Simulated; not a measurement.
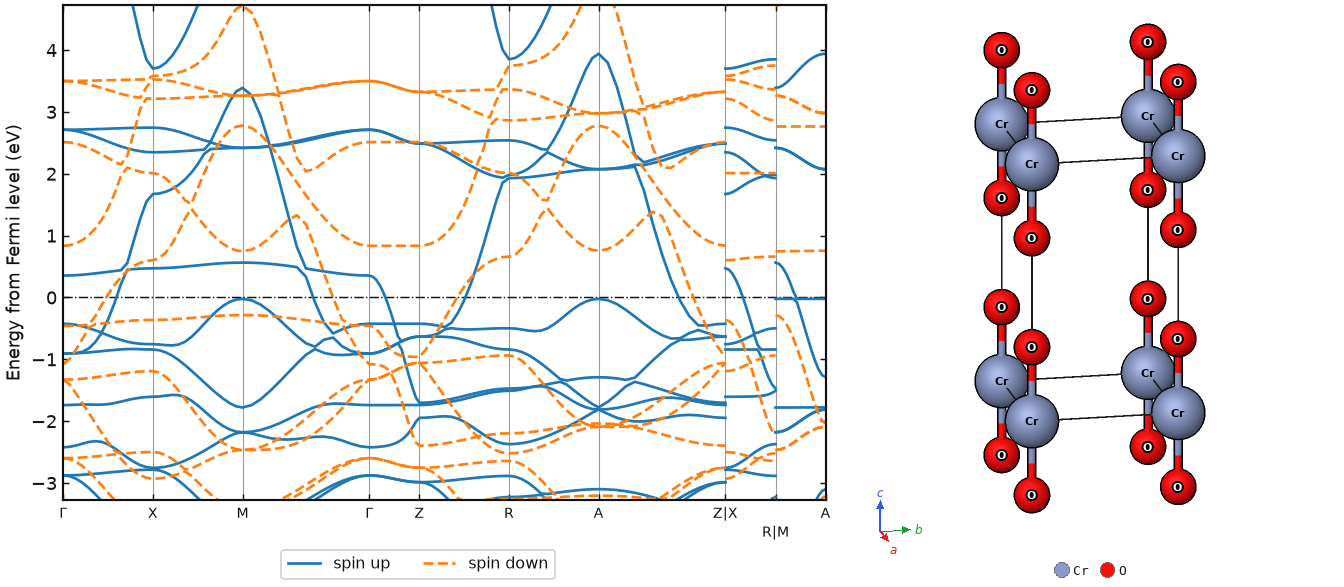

Describe the figure.

Band structure of CrO2, space group P4/mmm (No. 123), 3 atoms in the cell, beside the structure. Computed with an electronic-structure code: DFT PBE+D3(BJ), scalar-relativistic, plane waves, PAW, spin-polarised, 14×14×8 k mesh, 420 eV cutoff, Gaussian smearing of 0.1 eV. Energies are counted from the Fermi level.

A metal: bands cross the Fermi level along this path. At X the nearest levels lie 0.36 eV below and 0.47 eV above the Fermi level.

The structure is an invented one, so it need not be a known or stable phase.

The run behind this (3 atoms in its input, 2 SCF iterations) took 55 s of wall time on one thread of Intel Xeon at 2.7 GHz, with a peak memory of 0.58 GiB. The host was shared, and the program was a development build.
